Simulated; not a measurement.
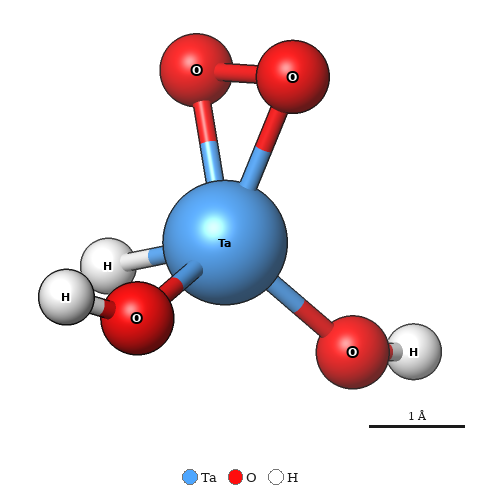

The structure as given in the input (ball-and-stick view, seen at a tilt). Sticks mark near contacts.

TaH3O4: single-point calculation

- system: TaH3O4
- method: RKS PBE0-D4/def2-SVP

The geometry comes from this level: PBE-D4/def2-SVP.

### The input
```yaml
crystal:
  periodic: [false, false, false]
  atoms:
    - {symbol: Ta, position_ang: [0.034486, -0.031257, 0.007807]}
    - {symbol: O, position_ang: [1.191108, -1.585454, 0.100876]}
    - {symbol: O, position_ang: [1.777406, -0.400614, 0.777327]}
    - {symbol: O, position_ang: [-0.242288, 0.540211, -1.783807]}
    - {symbol: O, position_ang: [-1.614413, -0.318420, 0.908693]}
    - {symbol: H, position_ang: [0.454844, 1.538734, 0.722554]}
    - {symbol: H, position_ang: [-1.907071, -0.563131, 1.802630]}
    - {symbol: H, position_ang: [0.305928, 0.819920, -2.536079]}
basis:
  gaussian: {orbitals: def2-SVP, initial_orbitals: start.molden}
hamiltonian: {xc: pbe0, dispersion: d4}
output: {orbitals: {seedname: orbitals}}
```

Machine: 4 threads of Arm Neoverse V1, 23 GiB of memory available, shared host.

Run as:
```bash
dft run in.yaml --threads 4 --pin off --events-out ev --progress --plain --max-ram 3916MiB
```

### What the program printed
```
Functional definition: PBE0
  name "PBE0"
  cite "Adamo & Barone, J. Chem. Phys. 110, 6158 (1999) doi:10.1063/1.478522"
  cite "Perdew, Burke & Ernzerhof, Phys. Rev. Lett. 77, 3865 (1996) doi:10.1103/PhysRevLett.77.3865"
  parent pbe
  parameter a = 0.25
  parameter kappa = 0.804
  parameter beta = 0.06672455060314922
  exchange = (1 - a)*pbe_x(kappa = kappa, mu = beta*pi^2/3) + a*exact_x
  correlation = pbe_c(beta = beta)
1076 factors; their error is unknown
mean field evaluation 1: about -9707.4779 eV, gradient 5.7e2 eV
mean field evaluation 2: about -9736.1752 eV, gradient 5.8e1 eV
mean field evaluation 4: about -9771.9744 eV, gradient 3.2e1 eV
mean field evaluation 8: about -9774.9960 eV, gradient 2.2e-1 eV
mean field evaluation 16: about -9774.8575 eV, gradient 8.5e-1 eV
mean field -9774.99605321 eV, -359.2244792252 hartree, gradient 5.9e-5 eV, S^2 0.000000; 1 other end points of the search recorded, 0 dependent functions left out
reference -9774.99610039 eV, -359.2244809589 hartree; 24, 24 occupied and 79, 79 virtual orbitals, 1076 factors
Total energy: -9775.10780260 eV, -359.2285859395 hartree
```

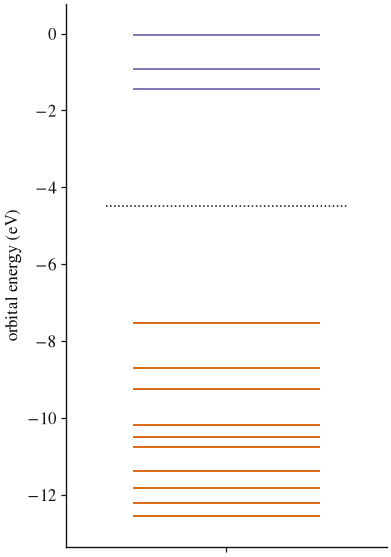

Orbital energies near the frontier; the dotted line parts filled from empty levels, and levels within 0.02 eV of each other stand side by side. Highest filled −7.52 eV, lowest empty −1.45 eV, 6.07 eV apart.

### Results in brief

| quantity | value |
| --- | --- |
| outcome | converged |
| total energy | −9775.1078 eV |
| mean-field energy | −9774.9961 eV |
| dispersion energy | −0.1117 eV |
| SCF solution under orbital rotations | stable |
| HOMO | −7.52 eV |
| LUMO | −1.45 eV |
| wall time | 1.8 s (CPU time 6.3 s) |
| peak memory | 0.2 GiB |
